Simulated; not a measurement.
# Charge state −2 of C_i (6-fold void) in C (Fd-3m), part 2 of 2

Wanted: the geometry of C_i (6-fold void) at charge −2 in C (Fd-3m), and the states that it brings. We take a cell of 128 host atoms with 1 C put in.

Plane-wave PAW DFT, PBEsol; relaxation and single points of a defect supercell at fixed charge in a uniform background.

So far. Step 2 (Relaxation, PBEsol): Among the bonds that opened: C77–C70 1.54 to 2.19 Å; C77–C78 1.54 to 2.21 Å.

## 3. Single point on the relaxed structure

Level of this step: plane-wave PAW DFT, PBEsol; single point of a charged defect supercell on the structure relaxed with PBEsol.

Defect states can disperse in a cell of this size, so the energy is taken again at a 2×2×2 shifted mesh, on the relaxed structure. This run also reports how far each state near the gap is spread.

The sampling is now a 2×2×2 shifted mesh.

Contents of qm2.point/input.yaml:

```yaml
crystal:
  checkpoint: "../qm2.relax.run"
  host: checkpoint
total_charge: -2
basis:
  ecutwfc: 420
  xc_grid: 2
hamiltonian:
  xc: pbesol
kpoints:
  mp_grid: { grid: [2, 2, 2], shift: [0.5, 0.5, 0.5] }
scf:
  occupations: { method: fermi_dirac, width: 0.01 }
  max_iter: 60
output:
  forces: true
  eigenvalues: true
  charged_corrections:
    epsilon: 5.87
    static_epsilon: 5.87
    defect_position: [0.53125, 0.15625, 0.65625]
  eigenstates: { localisation: true }
  populations: true
checkpoint:
  read: "../qm2.relax.run"
  write: "../qm2.point.run"
  compress: false
  write_wavefunctions: false
  write_every: 100000
```

Started as:

```bash
dft run input.yaml --threads 8 --pin off --max-ram 22609MiB --backend cpu --events-out ev --progress --plain --runs-dir out
```

Numbers of over 12 decimals in the logs are rounded to 6 here.

The log of the run:

```text
[...]
crystal.checkpoint: the structure is that of <dir>, a `relax` run, at its step 25: its result, under pbesol at a charge of -2 e; 129 atoms read, 0 with a starting moment; crystal.structure_sha256 for this input is
[...]
Crystal: 129 atoms, lattice volume = 718.125 Å³
Basis set: ecut = 420 eV, 14163 PW (Γ), exchange–correlation on 144×144×144 points (8 copies of the dense FFT grid, shifted against one another)
Bands: 388, of which v1, the nominal top of the filled ones, is band 259 counted from 1 (258 counted from 0)
Symmetry: 1 space group operations
[...]
k-points: 4 of 8 (time reversal used)
[...]
SCF iter   6: F=-31774.953693 eV  HF=-31774.953693 eV  |F-HF|=3.09e-9  |Δ(HF+E_count)|=   3.27e-8  Δρ=1.11e-6  dr2=7.40e-9  ethr=1.93e-11  ⟨swp⟩=9.0  Hψ=6804  notcnv=0
SCF 1 converged in 6 iterations: F = -31774.953693 eV  dr2 = 7.40e-9
[...]
SCF converged after 6 iterations
Free energy (F): -31774.953693 eV
[...]
Internal energy: -31774.953693 eV  (E = F + TS)
E sigma→0 (E₀):  -31774.953693 eV
Fermi energy:    17.546593 eV
[...]
--- Forces (eV/Å), atoms counted from 1 ---
  atom   1  C      0.04283846     0.01997932     0.04056992
  atom   2  C     -0.03746264    -0.02573660    -0.03846610
  [... 37 atoms left out ...]
  atom  40  C     -0.02067617    -0.04598868    -0.02168349
  [... 6 atoms left out ...]
  atom  47  C     -0.04379841     0.08316196     0.11097041
  atom  48  C     -0.07724746    -0.03100814    -0.04935468
  [... 21 atoms left out ...]
  atom  70  C     -0.01439016     0.13386919    -0.00767128
  atom  71  C     -0.01267574     0.03618400    -0.02697508
  atom  72  C     -0.01213657    -0.04614182    -0.03934353
  [... 4 atoms left out ...]
  atom  77  C      0.04965432    -0.13102397     0.04989121
  atom  78  C     -0.08248830    -0.01674301    -0.07645902
  atom  79  C      0.07514968     0.04397597     0.06909969
  [... 49 atoms left out ...]
  atom 129  C      0.03479400     0.10174653     0.03636040
  max |Σ_I F_I| component: 1.29e-6 eV/Å
--- Charged-cell corrections in eV (Makov–Payne, q = -2.000 e, ε = 5.870) ---
[...]
E_corr1          = +1.582401  (monopole, q²α_M/2εL)
[...]
--- Band table (eV) ---
[...]
[... further k-points left out ...]
--- Löwdin populations: 129 sites ---
  site symbol       q [e]
     0      C      3.9977
     1      C      3.9972
  [... 37 atoms left out ...]
    39      C      3.9970
  [... 6 atoms left out ...]
    46      C      3.9999
    47      C      3.9969
  [... 21 atoms left out ...]
    69      C      3.9683
    70      C      3.9821
    71      C      4.0055
  [... 4 atoms left out ...]
    76      C      4.2835
    77      C      3.9719
    78      C      3.9818
  [... 49 atoms left out ...]
   128      C      4.2860
  spilling = 0.003586 (of n_electrons = 518.000000)
```

Elapsed: 62 s, on 8 threads of Arm Neoverse V2, shared host; peak memory 5.4 GiB.

Under PBEsol at a 2×2×2 shifted mesh the largest force component on this structure is 0.13 eV/Å, so it isn't at rest in these settings.

From eigenstates.tsv, first k-point; energies on the run's zero. The participation number counts the atoms that a state is spread over, of 129; bands count from 0.

| spin | band | energy (eV) | occupation | participation | largest share on | share |
| --- | --- | --- | --- | --- | --- | --- |
| both | 253 | 12.761 | 2.00 | 107.0 | C129 | 0.03 |
| both | 254 | 13.014 | 2.00 | 16.7 | C129 | 0.15 |
| both | 255 | 13.260 | 2.00 | 126.1 | C77 | 0.01 |
| both | 256 | 13.371 | 2.00 | 123.1 | C46 | 0.01 |
| both | 257 | 16.997 | 2.00 | 5.4 | C77 | 0.42 |
| both | 258 | 17.018 | 2.00 | 5.4 | C129 | 0.42 |
| both | 259 | 17.945 | 0.00 | 113.7 | C127 | 0.01 |
| both | 260 | 18.008 | 0.00 | 122.7 | C128 | 0.01 |
| both | 261 | 18.080 | 0.00 | 114.5 | C119 | 0.01 |
| both | 262 | 18.111 | 0.00 | 113.4 | C9 | 0.02 |
| both | 263 | 18.197 | 0.00 | 109.1 | C129 | 0.02 |

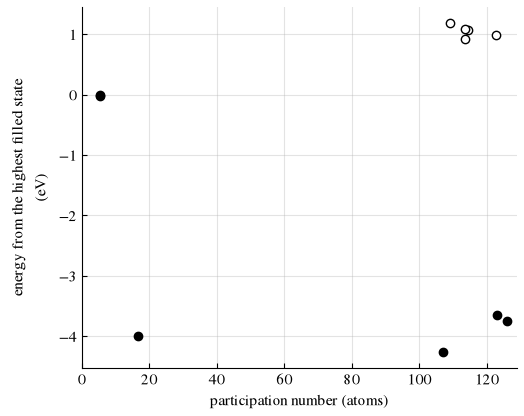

States next to the filling edge at the first k-point: energy against spread. Filled marks are occupied, open marks empty.

Under PBEsol at the first k-point of a 2×2×2 shifted mesh, the highest filled state is spread over 5 of 129 atoms, and the lowest empty one, 0.93 eV above it, is spread over 114 of 129 atoms.

Valence electrons by atom (Löwdin), nearest atoms first, with the excess over far atoms of the same element, which can also hold differences between inequivalent host sites (the log counts sites from 0):

| atom | distance from the centre (Å) | electrons | excess |
| --- | --- | --- | --- |
| C129 | 0.92 | 4.286 | 0.288 |
| C70 | 1.47 | 3.968 | -0.030 |
| C78 | 1.47 | 3.972 | -0.026 |
| C79 | 1.55 | 3.982 | -0.016 |
| C72 | 1.55 | 4.005 | 0.007 |
| C71 | 1.55 | 3.982 | -0.016 |
| C77 | 2.07 | 4.284 | 0.285 |
| C47 | 2.27 | 4.000 | 0.002 |

From the caveats of place-levels on the PBEsol run of this state at a 2×2×2 shifted mesh, each cut to its opening words:

- charge −2: it parts from the run that its charge is read beside by 2 carriers, of which the mean alone is read, by its potential at epsilon 5.87, taken for that of held [...]
- charge −2: a band-filling correction moves a carrier to the host's band edge, which changes its energy by -0.495 eV
- charge −2: the far atoms show a dipole or second moment of the defect's charge, for which the correction takes or leaves out 0.157 eV: further moments aren't read, and [...]

## 4. Results

```
charge                                                                 : −2
total moment                                                           : none, the run has no spin polarisation
energy gained in the first finished relaxation of this state as set up : 17.26 eV, from the start as set up
largest displacement from the places given at the start                : 0.92 Å
neighbours of C129                                                     : C 1.30, C 1.39, C 1.39, C 2.19, C 2.19, C 2.19, C 2.19, C 2.20, C 2.20 Å
highest filled state at the first k-point                              : spread over 5 of 129 atoms
lowest empty state at the first k-point                                : 0.93 eV above it, spread over 114 of 129 atoms
```

At charge −2 the cell relaxes by 17.26 eV from its start (a figure that depends in part on that start) in its first finished relaxation; after the last one (PBEsol) atoms stand up to 0.92 Å from the places given at the start; at the first k-point the highest filled state is spread over 5 of 129 atoms and the lowest empty one lies 0.93 eV above it. place-levels (PBEsol) holds charge −2 at 0 μB, and puts (−1/−2) at 4.02 eV (with band filling) above the valence top, with a gap of 4.02 eV. The energy fell by 17.265 eV from the randomly displaced start; against the sites as typed, C129 ends farthest off, by 0.92 Å, once the mean shift is taken out. C129 ends 0.92 Å from where it was put, so the defect's name tells the start alone. Against a neutral run at the same places, place-levels reads the difference in charge as narrow (1.14 Å where it is widest against the cell, wide from 1.42 Å); the carrier so read can be that of either run. Under PBEsol at a 2×2×2 shifted mesh, the place-levels run that reads this state adds a band-filling term of -0.50 eV, which it does where it finds carriers beyond a band edge of the host. Filled and empty levels lie under 1 eV apart, and no spin-polarised run was made, so a triplet could lie lower. What this leaves open: PBEsol makes the gap too small and tends to spread out bound carriers; force components of up to 0.13 eV/Å remain in a run at the final settings.

[Logs are printed without paths, hosts, clocks, repeated set-up lines and the standing remarks that a program may print on its own settings, such as how far it seeks lower states.]

[Hosts, paths, dates, database ids (printed as entryN), source tags and the programs' standing remarks are cut or masked in the printed files.]

[A defect's name tells the site on which it was built; relaxed atoms can leave that site.]

[For some hosts the program warned that the k-mesh of the response run may be too coarse for force constants and the static dielectric constant; such warnings are not shown here.]
